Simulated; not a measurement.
# Levels of theory for the phonons of LaB6 (Pm-3m), part 2 of 3

Aim: how much do the phonons of LaB6 (Pm-3m) hang on the functional and the potentials, and what does each cost?

DFT PBEsol, scalar-relativistic, plane waves, PAW; PAW set soft_1 (the session's first sound run).

So far. Step 3 (Tight relaxation): The largest force component left is 0.92 meV/Å and the pressure is -0.004 GPa, within the tolerances set. The cell now holds 10.06 Å³/atom.

## (4) Phonons at this level, cutoff 420 eV, spin none

Phonons at the base level, against which the other rungs are read.

File input.yaml:

```yaml
crystal:
  lattice:
    - [4.129469764, 0.0, 0.0]
    - [0.0, 4.129469764, 0.0]
    - [0.0, 0.0, 4.129469764]
  atoms:
    - { symbol: La, position: [0.0, 0.0, 0.0] }
    - { symbol: B, position: [0.1996567883, 0.5, 0.5] }
    - { symbol: B, position: [0.5, 0.1996567883, 0.5] }
    - { symbol: B, position: [0.8003432117, 0.5, 0.5] }
    - { symbol: B, position: [0.5, 0.8003432117, 0.5] }
    - { symbol: B, position: [0.5, 0.5, 0.1996567883] }
    - { symbol: B, position: [0.5, 0.5, 0.8003432117] }
kpoints:
  mp_grid: { grid: [8, 8, 8] }
hamiltonian:
  xc: pbesol
  pseudopotentials: { kind: paw, paw: { folder: soft_1 }, xc_functional: pbe }
scf:
  occupations: { method: methfessel_paxton, width: 0.2 }
output:
  eigenvalues: true
phonons:
  method: dfpt
```

The run is started by

```bash
$ dft run input.yaml --threads 4 --pin off --max-ram 16384MiB --backend cpu --events-out ev --progress --plain --runs-dir out
```

Numbers of over 12 decimals in the logs are rounded to 6 here.

The program printed:

```text
zone centre: on kpoints.mp_grid the ground state, and the responses unless they are solved on pairs of k-points, stand on 125 of the mesh's 512 k-points, reduced under 4 symmetry operations, with k and −k counted as one. Each operation leaves every solved displacement unchanged or reverses it
[...]
Crystal: 7 atoms, lattice volume = 70.418 Å³
Basis set: ecut = 420 eV, 1357 PW (Γ), exchange–correlation on 60×60×60 points (8 copies of the dense FFT grid, shifted against one another)
Bands: 22, of which v1, the nominal top of the filled ones, is band 15 counted from 1 (14 counted from 0)
Symmetry: 48 space group operations
k-points: 125 of 512 (irreducible under 4 space group operations, time reversal used)
[...]
SCF iter   1: F=—  HF=-7083.640260 eV  |F-HF|=—  |Δ(HF+E_count)|=         —  Δρ=7.12e-2  dr2=7.07e0  ethr=3.10e-3  ⟨swp⟩=4.8  Hψ=12863  notcnv=0
[...]
SCF iter  10: F=-7081.442276 eV  HF=-7081.442276 eV  |F-HF|=5.46e-12  |Δ(HF+E_count)|=  1.36e-10  S|Δr|=    0.00e0  Δρ=7.70e-8  dr2=5.13e-12  ethr=1.00e-12  ⟨swp⟩=12.0  Hψ=19375  notcnv=0
SCF 1 converged in 10 iterations: F = -7081.442276 eV  dr2 = 5.13e-12
[...]
DFPT response loops at Γ: preconditioner auto → Kerker (q_TF=auto, 2.353 Å⁻¹) (partly filled bands, converged f_vac=0.000); β = 1.00, the filter's whole step (`scf.mixing.beta` (0.50) is not read by the response loops under this deck's `scf.mixing.preconditioner`; to damp them name `kerker` or `kerker_dos`, under which they read `scf.mixing.beta`, and type it under 1.00, their step now; both keys bind the ground state too); Broyden in place of MSR1
SCF converged after 10 iterations
[...]
Free energy (F): -7081.442276 eV
[...]
Internal energy: -7081.441510 eV  (E = F + TS)
E sigma→0 (E₀):  -7081.442084 eV
Entropy (-TS):   -0.000766 eV (-0.109 meV/atom)
Fermi energy:    12.125939 eV
[...]
--- Band table (eV; the first three rows and the last of 125) ---
  k-point 0: bands = [... 11 lower, 10.3435, 10.3435, 10.3435, 12.4066, 12.4066, 12.4066, 13.7413, 13.7413, ... 3 higher]
  k-point 1: bands = [... 11 lower, 9.9170, 9.9170, 10.3944, 11.7080, 12.8884, 12.8884, 13.7785, 14.0788, ... 3 higher]
  k-point 2: bands = [... 11 lower, 9.2898, 9.2898, 10.5256, 10.6991, 13.5109, 13.5109, 13.7979, 14.1584, ... 3 higher]
  k-point 124: bands = [... 11 lower, 9.8349, 9.8349, 9.8349, 13.6886, 13.9914, 13.9914, 13.9914, 14.0087, ... 3 higher]
--- Phonons (Γ-DFPT): 3 representative perturbations + reference, on 125 of 512 k-points (Σ response iterations 9) ---
  k mesh reduced under 4 symmetry operations, with k and −k counted as one. Each operation leaves every solved displacement unchanged or reverses it
  ASR residual: 2.738e-5 → 0.000e0 eV/Å²; symmetrization residual: 2.345e-7 eV/Å²
  ASR residual per site (eV/Å²): 2.74e-5 1.21e-5 1.21e-5 1.21e-5 1.21e-5 1.21e-5 1.21e-5
  Γ frequencies (cm⁻¹): 0.00 0.00 0.00 186.83 186.83 186.83 518.54 518.54 518.54 563.06 563.06 563.06 705.56 705.56 705.56 858.46 858.46 858.46 1138.11 1138.11 1285.80
  non-analytic LO–TO correction: not included (Born effective charges unavailable; polar crystals: no LO–TO splitting at Γ)
```

Run time: 24 s. Hardware: 4 threads of Arm Neoverse V1, shared host; peak memory 1.1 GiB; 91 s of CPU time.

This step gave:

* sum-rule residual before enforcement: 2.74e-5 eV/Å²
* point group: m-3m
* highest optical mode at the zone centre (no LO-TO term): 1286 cm⁻¹
* lowest optical zone-centre mode: 186.8 cm⁻¹

Patterns of degenerate modes are one choice out of their space. The modes at Γ (shares of kinetic energy by element, %):

```csv
mode,frequency (cm⁻¹),symmetry,La %,B %
1,0.0,acoustic,68,32
2,0.0,acoustic,68,32
3,0.0,acoustic,68,32
4,186.8,T1u,32,68
5,186.8,T1u,32,68
6,186.8,T1u,32,68
7,518.5,T2u,0,100
8,518.5,T2u,0,100
9,518.5,T2u,0,100
10,563.1,T1g,0,100
11,563.1,T1g,0,100
12,563.1,T1g,0,100
13,705.6,T2g,0,100
14,705.6,T2g,0,100
15,705.6,T2g,0,100
16,858.5,T1u,0,100
17,858.5,T1u,0,100
18,858.5,T1u,0,100
19,1138.1,Eg,0,100
20,1138.1,Eg,0,100
21,1285.8,A1g,0,100
```

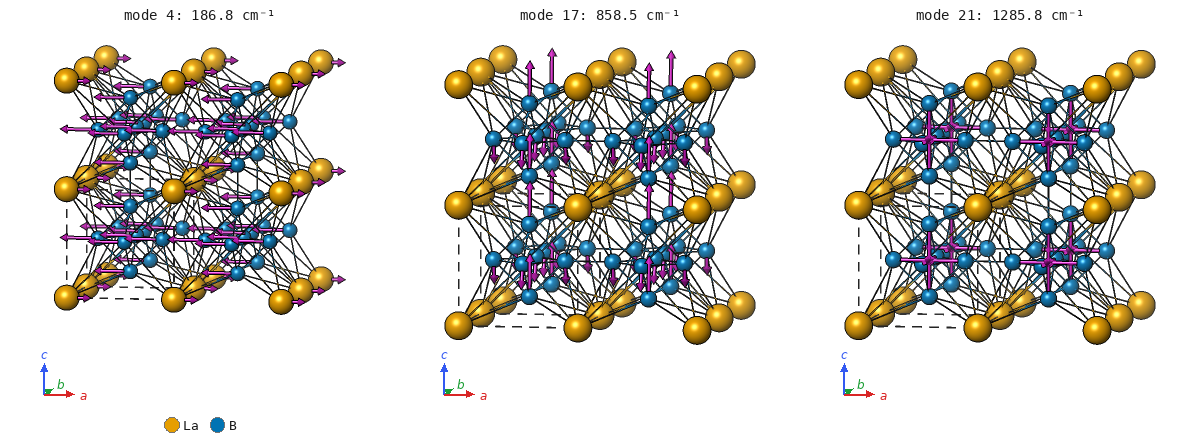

Displacement patterns of modes 4, 17 and 21 at Γ; arrows are exaggerated. 2×2×2 cells are drawn. Some periodic images of atoms are drawn too.

Acoustic zeros apart, the lowest mode solved is real, 187 cm⁻¹.

## (5) Relaxation at the next level, cutoff 420 eV, spin none

LDA is the simplest rung. It overbinds, so a smaller cell is to be expected. The cell is relaxed at this level first, starting from the base cell; the level goes from PBEsol, PAW; PAW set soft_1 to LDA, PAW; PAW set soft_1.

This step: DFT LDA, scalar-relativistic, plane waves, PAW; PAW set soft_1.

Changes to input.yaml since step 4:

```diff
@@ -16,3 +16,3 @@
 hamiltonian:
-  xc: pbesol
+  xc: lda
   pseudopotentials: { kind: paw, paw: { folder: soft_1 }, xc_functional: pbe }
@@ -21,4 +21,9 @@
 output:
+  forces: true
+  stress: true
   eigenvalues: true
-phonons:
-  method: dfpt
+relax:
+  adjacent_minimum: "off"
+  f_tol: 0.001
+  max_steps: 60
+  cell: { stress_tol: 0.01 }
```

The program printed:

```text
[...]
Crystal: 7 atoms, lattice volume = 70.418 Å³
Basis set: ecut = 420 eV, 1357 PW (Γ)
Bands: 22, of which v1, the nominal top of the filled ones, is band 15 counted from 1 (14 counted from 0)
Symmetry: 48 space group operations
[...]
k-points: 35 of 512
[...]
cell:  # Å, volume = 68.8117 Å³
    - [4.097832, 0, 0]
    - [0, 4.097832, 0]
    - [0, 0, 4.097832]
  atoms:
    - { symbol: La, position: [0, 0, 0] }
    - { symbol: B, position: [0.199914, 0.5, 0.5] }
    - { symbol: B, position: [0.5, 0.199914, 0.5] }
    - { symbol: B, position: [0.800086, 0.5, 0.5] }
    - { symbol: B, position: [0.5, 0.800086, 0.5] }
    - { symbol: B, position: [0.5, 0.5, 0.199914] }
    - { symbol: B, position: [0.5, 0.5, 0.800086] }
[key lines of the parts left out:]
SCF converged after 5 iterations
Free energy (F): -6978.963252 eV
Fermi energy:    12.267862 eV
P = ⅓ Tr σ = -0.0007 GPa (-0.007 kbar)
```

Run time: 8.7 s. Hardware: 4 threads; peak memory 0.4 GiB; 32 s of CPU time.

Step by step:

```csv
step,energy less that of the first step (eV),largest force component (eV/Å),pressure (GPa),volume (Å³)
1,0.0000,0.1516,-4.29,70.42
2,-0.0207,0.1656,-1.27,69.25
3,-0.0238,0.0573,-0.02,68.82
4,-0.0239,0.0069,0.02,68.81
5,-0.0239,0.0000,0.00,68.82
6*,-0.0224,0.0005,-0.03,68.82
7,-0.0224,0.0000,0.00,68.81
8*,-0.0223,0.0000,0.00,68.81
```

Relaxation steps marked * repeat the geometry before them on a plane-wave basis chosen anew for their cell, so energy and pressure can jump there.

The run keeps the 48 symmetry operations that it works with, so distortions that break them were not tested.

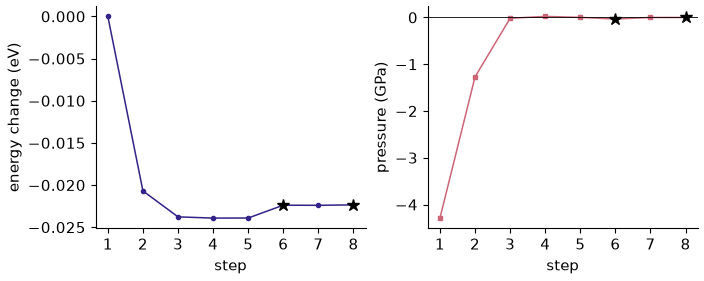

Energy and pressure along the relaxation. Stars mark steps on a basis chosen anew.

```csv
"conventional cell, symmetrised",before,after,change
a (Å),4.129,4.098,-0.8 %
b (Å),4.129,4.098,-0.8 %
c (Å),4.129,4.098,-0.8 %
volume (Å³/atom),10.06,9.83,-2.3 %
```

The relaxed structure:

```cif
data_structure
_symmetry_space_group_name_H-M 'P 1'
_symmetry_Int_Tables_number 1
_cell_length_a 4.0978
_cell_length_b 4.0978
_cell_length_c 4.0978
_cell_angle_alpha 90.000
_cell_angle_beta 90.000
_cell_angle_gamma 90.000
_cell_volume 68.81
loop_
_atom_site_label
_atom_site_type_symbol
_atom_site_fract_x
_atom_site_fract_y
_atom_site_fract_z
_atom_site_occupancy
La1 La 0.00000 0.00000 0.00000 1
B2 B 0.19991 0.50000 0.50000 1
B3 B 0.50000 0.19991 0.50000 1
B4 B 0.80009 0.50000 0.50000 1
B5 B 0.50000 0.80009 0.50000 1
B6 B 0.50000 0.50000 0.19991 1
B7 B 0.50000 0.50000 0.80009 1
```

Numbers from this step:

```
pressure        : -6.78e-4 GPa
volume per atom : 9.830 Å³
```

The volume is 9.83 Å³/atom, -2.3 % against the base level.

The cell shrank by 2.3 % in volume.

## (6) Phonons at this level, cutoff 420 eV, spin none (run 2)

Phonons at this level's own cell.

input.yaml, the sections that differ from step 5:

```yaml
crystal:
  lattice:
    - [4.0978318986, 0.0, 0.0]
    - [0.0, 4.0978318986, 0.0]
    - [0.0, 0.0, 4.0978318986]
  atoms:
    - { symbol: La, position: [0.0, 0.0, 0.0] }
    - { symbol: B, position: [0.1999138613, 0.5, 0.5] }
    - { symbol: B, position: [0.5, 0.1999138613, 0.5] }
    - { symbol: B, position: [0.8000861387, 0.5, 0.5] }
    - { symbol: B, position: [0.5, 0.8000861387, 0.5] }
    - { symbol: B, position: [0.5, 0.5, 0.1999138613] }
    - { symbol: B, position: [0.5, 0.5, 0.8000861387] }
output:
  eigenvalues: true
phonons:
  method: dfpt
# kpoints, hamiltonian, scf: as in step 5
# relax: removed
```

The program printed:

```text
[...]
Crystal: 7 atoms, lattice volume = 68.812 Å³
Basis set: ecut = 420 eV, 1357 PW (Γ), exchange–correlation on 60×60×60 points (8 copies of the dense FFT grid, shifted against one another)
Bands: 22, of which v1, the nominal top of the filled ones, is band 15 counted from 1 (14 counted from 0)
Symmetry: 48 space group operations
k-points: 125 of 512 (irreducible under 4 space group operations, time reversal used)
[...]
k-point 2: bands = [... 11 lower, 9.3954, 9.3954, 10.6297, 10.8319, 13.6552, 13.6552, 13.9466, 14.3055, ... 3 higher]
  k-point 124: bands = [... 11 lower, 9.9344, 9.9344, 9.9344, 13.8230, 14.1292, 14.1292, 14.1292, 14.1454, ... 3 higher]
[...]
ASR residual: 5.091e-6 → 0.000e0 eV/Å²; symmetrization residual: 2.097e-7 eV/Å²
  ASR residual per site (eV/Å²): 5.09e-6 2.13e-6 2.13e-6 2.13e-6 2.13e-6 2.13e-6 2.13e-6
[...]
[key lines of the parts left out:]
SCF converged after 11 iterations
Free energy (F): -6978.963253 eV
Fermi energy:    12.267862 eV
```

Elapsed: 24 s, on 4 threads; peak memory 1 GiB.

The highest optical mode at the zone centre (no LO-TO term) is 1304.2 cm⁻¹, +18.5 cm⁻¹ against the base run, at a volume -2.3 % from the base. Acoustic zeros apart, the lowest mode solved is real, 194 cm⁻¹.

## (7) Relaxation at the next level, cutoff 420 eV, spin none (run 2)

PBE is the common GGA; it tends to give cells a little large. The cell is relaxed at this level first, starting from the base cell; the level goes from PBEsol, PAW; PAW set soft_1 to PBE, PAW; PAW set soft_1.

This step: DFT PBE, scalar-relativistic, plane waves, PAW; PAW set soft_1.

File input.yaml:

```yaml
crystal:
  lattice:
    - [4.129469764, 0.0, 0.0]
    - [0.0, 4.129469764, 0.0]
    - [0.0, 0.0, 4.129469764]
  atoms:
    - { symbol: La, position: [0.0, 0.0, 0.0] }
    - { symbol: B, position: [0.1996567883, 0.5, 0.5] }
    - { symbol: B, position: [0.5, 0.1996567883, 0.5] }
    - { symbol: B, position: [0.8003432117, 0.5, 0.5] }
    - { symbol: B, position: [0.5, 0.8003432117, 0.5] }
    - { symbol: B, position: [0.5, 0.5, 0.1996567883] }
    - { symbol: B, position: [0.5, 0.5, 0.8003432117] }
kpoints:
  mp_grid: { grid: [8, 8, 8] }
hamiltonian:
  xc: pbe
  pseudopotentials: { kind: paw, paw: { folder: soft_1 } }
scf:
  occupations: { method: methfessel_paxton, width: 0.2 }
output:
  forces: true
  stress: true
  eigenvalues: true
  write_density: true
  write_potential: true
  elf: true
  volumetric_format: npy
relax:
  adjacent_minimum: "off"
  f_tol: 0.001
  max_steps: 60
  cell: { stress_tol: 0.01 }
```

The program printed:

```text
[...]
Crystal: 7 atoms, lattice volume = 70.418 Å³
Basis set: ecut = 420 eV, 1357 PW (Γ), exchange–correlation on 60×60×60 points (8 copies of the dense FFT grid, shifted against one another)
Bands: 22, of which v1, the nominal top of the filled ones, is band 15 counted from 1 (14 counted from 0)
Symmetry: 48 space group operations
[...]
k-points: 35 of 512
[...]
- [4.154415, 0, 0]
    - [0, 4.154415, 0]
    - [0, 0, 4.154415]
  atoms:
    - { symbol: La, position: [0, 0, 0] }
    - { symbol: B, position: [0.199819, 0.500000, 0.500000] }
    - { symbol: B, position: [0.500000, 0.199819, 0.500000] }
    - { symbol: B, position: [0.800181, 0.500000, 0.500000] }
    - { symbol: B, position: [0.500000, 0.800181, 0.500000] }
    - { symbol: B, position: [0.500000, 0.500000, 0.199819] }
    - { symbol: B, position: [0.500000, 0.500000, 0.800181] }
[key lines of the parts left out:]
SCF converged after 5 iterations
Free energy (F): -7189.729744 eV
Fermi energy:    12.022650 eV
P = ⅓ Tr σ = 0.0005 GPa (0.005 kbar)
```

Elapsed: 9.4 s, on 4 threads; peak memory 0.42 GiB; 35 s of CPU time.

Step by step:

```csv
step,energy less that of the first step (eV),largest force component (eV/Å),pressure (GPa),volume (Å³)
1,0.0000,0.0225,3.26,70.42
2,-0.0107,0.0744,0.86,71.37
3,-0.0114,0.0379,0.08,71.67
4,-0.0114,0.0102,-0.01,71.70
5,-0.0115,0.0002,0.00,71.69
6*,-0.0129,0.0007,0.03,71.69
7,-0.0128,0.0000,0.00,71.70
8*,-0.0128,0.0000,0.00,71.70
```

Relaxation steps marked * repeat the geometry before them on a plane-wave basis chosen anew for their cell, so energy and pressure can jump there.

The run keeps the 48 symmetry operations that it works with, so distortions that break them were not tested.

```csv
"conventional cell, symmetrised",before,after,change
a (Å),4.129,4.154,+0.6 %
b (Å),4.129,4.154,+0.6 %
c (Å),4.129,4.154,+0.6 %
volume (Å³/atom),10.06,10.24,+1.8 %
```

The volume is 10.24 Å³/atom, +1.8 % against the base level.

The cell grew by 1.8 % in volume.

## (8) Phonons at this level, cutoff 420 eV, spin none (run 3)

Phonons at this level's own cell.

input.yaml, the sections that differ from step 7:

```yaml
crystal:
  lattice:
    - [4.154415209, 0.0, 0.0]
    - [0.0, 4.154415209, 0.0]
    - [0.0, 0.0, 4.154415209]
  atoms:
    - { symbol: La, position: [0.0, 0.0, 0.0] }
    - { symbol: B, position: [0.1998185039, 0.5, 0.5] }
    - { symbol: B, position: [0.5, 0.1998185039, 0.5] }
    - { symbol: B, position: [0.8001814961, 0.5, 0.5] }
    - { symbol: B, position: [0.5, 0.8001814961, 0.5] }
    - { symbol: B, position: [0.5, 0.5, 0.1998185039] }
    - { symbol: B, position: [0.5, 0.5, 0.8001814961] }
output:
  eigenvalues: true
phonons:
  method: dfpt
# kpoints, hamiltonian, scf: as in step 7
# relax: removed
```

The program printed:

```text
[...]
Crystal: 7 atoms, lattice volume = 71.702 Å³
Basis set: ecut = 420 eV, 1365 PW (Γ), exchange–correlation on 60×60×60 points (8 copies of the dense FFT grid, shifted against one another)
Bands: 22, of which v1, the nominal top of the filled ones, is band 15 counted from 1 (14 counted from 0)
Symmetry: 48 space group operations
k-points: 125 of 512 (irreducible under 4 space group operations, time reversal used)
[...]
k-point 2: bands = [... 11 lower, 9.1850, 9.1850, 10.4026, 10.6339, 13.3347, 13.3347, 13.6151, 13.9465, ... 3 higher]
  k-point 124: bands = [... 11 lower, 9.6915, 9.6915, 9.6915, 13.5022, 13.7792, 13.7792, 13.7792, 13.7940, ... 3 higher]
[...]
ASR residual: 7.123e-6 → 0.000e0 eV/Å²; symmetrization residual: 7.962e-7 eV/Å²
  ASR residual per site (eV/Å²): 5.09e-6 7.12e-6 7.12e-6 7.12e-6 7.12e-6 7.12e-6 7.12e-6
[...]
[key lines of the parts left out:]
SCF converged after 11 iterations
Free energy (F): -7189.729744 eV
Fermi energy:    12.022650 eV
```

Elapsed: 24 s, on 4 threads; peak memory 1.1 GiB.

The highest optical mode at the zone centre (no LO-TO term) is 1251.0 cm⁻¹, -34.8 cm⁻¹ against the base run, at a volume +1.8 % from the base. Acoustic zeros apart, the lowest mode solved is real, 182 cm⁻¹.

## (9) Relaxation at the next level, cutoff 420 eV, spin none (run 3)

PBE is the common GGA; it tends to give cells a little large. A dispersion correction is added, which pulls weakly bound parts together and so changes the cell and the soft modes. The cell is relaxed at this level first, starting from the base cell; the level goes from PBEsol, PAW; PAW set soft_1 to PBE+D3(BJ), PAW; PAW set soft_1. More than one thing changes, so a shift can't be laid on one alone.

This step: DFT PBE+D3(BJ), scalar-relativistic, plane waves, PAW; PAW set soft_1.

File input.yaml:

```yaml
crystal:
  lattice:
    - [4.129469764, 0.0, 0.0]
    - [0.0, 4.129469764, 0.0]
    - [0.0, 0.0, 4.129469764]
  atoms:
    - { symbol: La, position: [0.0, 0.0, 0.0] }
    - { symbol: B, position: [0.1996567883, 0.5, 0.5] }
    - { symbol: B, position: [0.5, 0.1996567883, 0.5] }
    - { symbol: B, position: [0.8003432117, 0.5, 0.5] }
    - { symbol: B, position: [0.5, 0.8003432117, 0.5] }
    - { symbol: B, position: [0.5, 0.5, 0.1996567883] }
    - { symbol: B, position: [0.5, 0.5, 0.8003432117] }
kpoints:
  mp_grid: { grid: [8, 8, 8] }
hamiltonian:
  xc: pbe
  dispersion: d3bj
  pseudopotentials: { kind: paw, paw: { folder: soft_1 } }
scf:
  occupations: { method: methfessel_paxton, width: 0.2 }
output:
  forces: true
  stress: true
  eigenvalues: true
relax:
  adjacent_minimum: "off"
  f_tol: 0.001
  max_steps: 60
  cell: { stress_tol: 0.01 }
```

The program printed:

```text
[...]
Crystal: 7 atoms, lattice volume = 70.418 Å³
Basis set: ecut = 420 eV, 1357 PW (Γ), exchange–correlation on 60×60×60 points (8 copies of the dense FFT grid, shifted against one another)
Bands: 22, of which v1, the nominal top of the filled ones, is band 15 counted from 1 (14 counted from 0)
Symmetry: 48 space group operations
[...]
k-points: 35 of 512
[...]
cell:  # Å, volume = 70.0799 Å³
    - [4.122853, 0, 0]
    - [0, 4.122853, 0]
    - [0, 0, 4.122853]
  atoms:
    - { symbol: La, position: [0, 0, 0] }
    - { symbol: B, position: [0.199501, 0.5, 0.5] }
    - { symbol: B, position: [0.5, 0.199501, 0.5] }
    - { symbol: B, position: [0.800499, 0.5, 0.5] }
    - { symbol: B, position: [0.5, 0.800499, 0.5] }
    - { symbol: B, position: [0.5, 0.5, 0.199501] }
    - { symbol: B, position: [0.5, 0.5, 0.800499] }
[key lines of the parts left out:]
SCF converged after 5 iterations
Free energy (F): -7191.557799 eV
Fermi energy:    12.309302 eV
P = ⅓ Tr σ = -0.0073 GPa (-0.073 kbar)
```

The job ended after 6.8 s (4 threads; peak memory 0.41 GiB).

Relaxation path:

```csv
step,energy less that of the first step (eV),largest force component (eV/Å),pressure (GPa),volume (Å³)
1,0.0000,0.0252,-0.85,70.42
2,-0.0012,0.0050,-0.20,70.16
3,-0.0013,0.0055,-0.01,70.08
4,-0.0013,0.0011,0.00,70.08
5,-0.0013,0.0000,0.00,70.08
6*,-0.0009,0.0001,-0.01,70.08
```

Relaxation steps marked * repeat the geometry before them on a plane-wave basis chosen anew for their cell, so energy and pressure can jump there.

Forces are held to the 48 operations that the run works with; a distortion that breaks them can't arise in this run.

```csv
"conventional cell, symmetrised",before,after,change
a (Å),4.129,4.123,-0.2 %
b (Å),4.129,4.123,-0.2 %
c (Å),4.129,4.123,-0.2 %
volume (Å³/atom),10.06,10.01,-0.5 %
```

The volume is 10.01 Å³/atom, -0.5 % against the base level.

(Continued in part 3 of 3.)

[Logs are printed without paths, hosts, clocks, repeated set-up lines and the standing remarks that a program may print on its own settings, such as how far it seeks lower states.]

[Hosts, paths, dates, database ids (printed as entryN), source tags and the programs' standing remarks are cut or masked in the printed files.]
